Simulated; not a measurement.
# AlGaAs₂: a line through a two-coordinate scan, part 2 of 2

One line of a two-coordinate grid on AlGaAs₂ (R3m, No. 160; 4 atoms in the cell): lattice constant a (and b) is varied, at lattice constant c = 18.48 Å.

DFT LDA, scalar-relativistic, plane waves, PAW. Earlier steps stand in the parts before.

## Step 9: Grid point (4.111 Å, 18.48 Å)

Input file input.yaml:

```yaml
crystal:
  lattice:
    - [2.0554, 1.1866857433, 6.1610333333]
    - [-2.0554, 1.1866857433, 6.1610333333]
    - [0.0, -2.3733714866, 6.1610333333]
  atoms:
    - { symbol: Al, position: [0.9997306969, 0.9997306969, 0.9997306969] }
    - { symbol: Ga, position: [0.5001813876, 0.5001813876, 0.5001813876] }
    - { symbol: As, position: [0.1250640447, 0.1250640447, 0.1250640447] }
    - { symbol: As, position: [0.6250248708, 0.6250248708, 0.6250248708] }
basis:
  ecutwfc: 420
kpoints:
  mp_grid: { grid: [9, 9, 9] }
hamiltonian:
  xc: lda
  pseudopotentials: { kind: paw, paw: { folder: soft_1 } }
scf:
  occupations: { method: gaussian, width: 0.05 }
output:
  forces: true
  stress: true
  eigenvalues: true
```

Launch:

```
$ dft run input.yaml --threads 1 --pin off --max-ram 2048MiB --backend cpu --events-out ev --progress --plain --runs-dir out
```

What it wrote, cut to the lines that bear on the results:

```text
Warning: <dir> the record states the generating functional pbe (its physics header spells it `PBE`), which answers neither for hamiltonian.xc's functional nor for the lda family's — results may be inconsistent (PPs are generated against a specific XC)
[...]
Warning: RAYON_NUM_THREADS=1 ignored (pool sized by the plan → 1); use --threads N
[...]
Pseudopotentials: kind: paw
Pseudopotential: Al, paw, valence charge 3, recommended cutoff 420 eV (normal), <dir>
Pseudopotential: Ga, paw, valence charge 13, recommended cutoff 420 eV (normal), <dir>
Pseudopotential: As, paw, valence charge 15, recommended cutoff 420 eV (normal), <dir>
Functional definition: SPW92
[...]
Crystal: 4 atoms, lattice volume = 90.165 Å³
Basis set: ecut = 420 eV, 1737 PW (Γ), FFT grids on a1−a3, a2−a3, a3
Bands: 28, of which v1, the nominal top of the filled ones, is band 23 counted from 1 (22 counted from 0)
Symmetry: 6 space group operations
Space group: R3m (ITA 160), of the structure as read, at distance tolerance 4.5e-5 Å
k-points: 85 of 729 (time reversal used)
[...]
SCF iter   1: F=—  HF=-13768.988088 eV  |F-HF|=—  |Δ(HF+E_count)|=         —  Δρ=4.15e-2  dr2=1.26e0  ethr=3.10e-3  ⟨swp⟩=6.4  Hψ=10846  notcnv=0
[...]
SCF iter   9: F=-13768.557688 eV  HF=-13768.557689 eV  |F-HF|=5.55e-8  |Δ(HF+E_count)|=   6.86e-8  Δρ=3.67e-6  dr2=1.78e-8  ethr=2.17e-10  ⟨swp⟩=4.5  Hψ=8871  notcnv=0
[...]
SCF converged after 9 iterations
Free energy (F): -13768.557688 eV
[...]
E sigma→0 (E₀):  -13768.557688 eV
Fermi energy:    7.033233 eV
[...]
--- Forces (eV/Å), atoms counted from 1 ---
  atom   1  Al    -0.00000000    -0.00000000    -0.97956577
  atom   2  Ga    -0.00000000    -0.00000000    -0.96350491
  atom   3  As     0.00000000     0.00000000     0.91129203
  atom   4  As     0.00000000     0.00000000     1.03179633
[...]
--- Stress (GPa, compression-positive) ---
       -5.169838       0.000000       0.000000
        0.000000      -5.169838       0.000000
        0.000000       0.000000       9.267002
  P = ⅓ Tr σ = -0.3576 GPa (-3.576 kbar)
--- Band table (eV; the first three rows and the last of 85) ---
[... band rows left out ...]
[...]
```

Wall time 39 s (1 thread of Arm Neoverse N1, shared host); peak memory 0.42 GiB.

Energy on the map's scale: 57 meV/atom.

## Step 10: Point (4.250 Å, 18.48 Å)

Changes to input.yaml since step 9:

```diff
@@ -2,5 +2,5 @@
   lattice:
-    - [2.0554, 1.1866857433, 6.1610333333]
-    - [-2.0554, 1.1866857433, 6.1610333333]
-    - [0.0, -2.3733714866, 6.1610333333]
+    - [2.12495, 1.2268404545, 6.1610333333]
+    - [-2.12495, 1.2268404545, 6.1610333333]
+    - [0.0, -2.453680909, 6.1610333333]
   atoms:
```

Launch:

```
$ dft run input.yaml --threads 1 --pin off --max-ram 2048MiB --backend cpu --events-out ev --progress --plain --runs-dir out
```

What it wrote, cut to the lines that bear on the results:

```text
Warning: <dir> the record states the generating functional pbe (its physics header spells it `PBE`), which answers neither for hamiltonian.xc's functional nor for the lda family's — results may be inconsistent (PPs are generated against a specific XC)
[...]
Warning: RAYON_NUM_THREADS=1 ignored (pool sized by the plan → 1); use --threads N
[...]
Pseudopotentials: kind: paw
Pseudopotential: Al, paw, valence charge 3, recommended cutoff 420 eV (normal), <dir>
Pseudopotential: Ga, paw, valence charge 13, recommended cutoff 420 eV (normal), <dir>
Pseudopotential: As, paw, valence charge 15, recommended cutoff 420 eV (normal), <dir>
Functional definition: SPW92
[...]
Crystal: 4 atoms, lattice volume = 96.370 Å³
Basis set: ecut = 420 eV, 1851 PW (Γ), FFT grids on a1−a3, a2−a3, a3
Bands: 28, of which v1, the nominal top of the filled ones, is band 23 counted from 1 (22 counted from 0)
Symmetry: 6 space group operations
Space group: R3m (ITA 160), of the structure as read, at distance tolerance 4.6e-5 Å
k-points: 85 of 729 (time reversal used)
[...]
SCF iter   1: F=—  HF=-13768.683324 eV  |F-HF|=—  |Δ(HF+E_count)|=         —  Δρ=3.91e-2  dr2=1.22e0  ethr=3.10e-3  ⟨swp⟩=6.3  Hψ=10834  notcnv=0
[...]
SCF iter   9: F=-13768.270758 eV  HF=-13768.270758 eV  |F-HF|=6.68e-8  |Δ(HF+E_count)|=   9.63e-8  Δρ=3.84e-6  dr2=2.34e-8  ethr=2.17e-10  ⟨swp⟩=9.6  Hψ=10843  notcnv=0
[...]
SCF converged after 9 iterations
Free energy (F): -13768.270758 eV
[...]
E sigma→0 (E₀):  -13768.270753 eV
Entropy (-TS):   -0.000010 eV (-0.002 meV/atom)
Fermi energy:    6.037696 eV
[...]
--- Forces (eV/Å), atoms counted from 1 ---
  atom   1  Al    -0.00000000    -0.00000000    -1.16137434
  atom   2  Ga    -0.00000000    -0.00000000    -1.14382784
  atom   3  As     0.00000000     0.00000000     1.09079493
  atom   4  As     0.00000000     0.00000000     1.21442194
[...]
--- Stress (GPa, compression-positive) ---
       -9.297840      -0.000000       0.000000
       -0.000000      -9.297840       0.000000
        0.000000       0.000000       7.554156
  P = ⅓ Tr σ = -3.6805 GPa (-36.805 kbar)
--- Band table (eV; the first three rows and the last of 85) ---
[... band rows left out ...]
[...]
```

Run time: 48 s. Hardware: 1 thread of Arm Neoverse N1, shared host; peak memory 0.43 GiB.

On the map this point reads 129 meV/atom.

## Step 11: The line in numbers

This closing draws on all 2 parts.

| lattice constant a (and b) (Å) | step | energy (meV/atom) | slope (meV/atom per Å) | pressure (GPa) | band gap on the k-mesh (eV) | largest force on an atom (eV/Å) |
| --- | --- | --- | --- | --- | --- | --- |
| 3.694 | 3 | 239 | −1521 | 22.7 | 0.85 | 0.44 |
| 3.833 | 5 | 88 | −692 | 12.1 | 1.06 | 0.27 |
| 3.972 | 8 | 37 | −83 | 4.7 | 0.80 | 0.73 |
| 4.111 | 9 | 57 | 354 | −0.4 | 0.31 | 1.03 |
| 4.250 | 10 | 129 | 658 | −3.7 | 0.16 | 1.21 |

Energies count from the relaxed crystal. Slopes come from the forces (and the stress, where the cell changes), not from differences of energies.

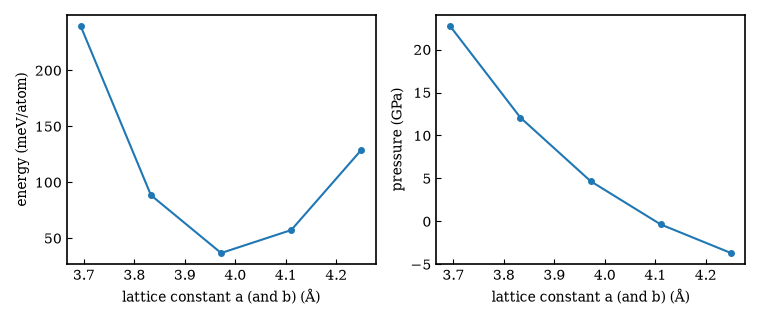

Energy and pressure along the line.

```csv
run,outcome
"step 4, run with xc_grid 3 (against step 3)",0.0 meV/atom
"step 6, run with starting moments, ecutwfc 800 eV, spin_polarized true (against step 5)","out of time, 13 SCF cycles"
```

What this shows: The lowest point of the line is at 3.972 Å, 37 meV/atom from the zero. A fit to energies and slopes at the lowest point and its two neighbours puts the minimum at 3.9947 Å, with a curvature of about 3500 meV/atom per Å². The well is lopsided: two grid steps out, the energy rises by 203 meV/atom towards smaller values and 92 meV/atom towards larger ones. The highest point computed, at 3.694 Å, lies 203 meV/atom above the lowest. This is one cut through a surface in two coordinates; the map's lowest point lies off it. A rigid map gives upper bounds: relaxing the other coordinates can only lower a point. The gap on the mesh closes on part of the grid.

These are semilocal Kohn-Sham gaps, which aren't the measured quantity. Such gaps usually fall short of the measured ones.
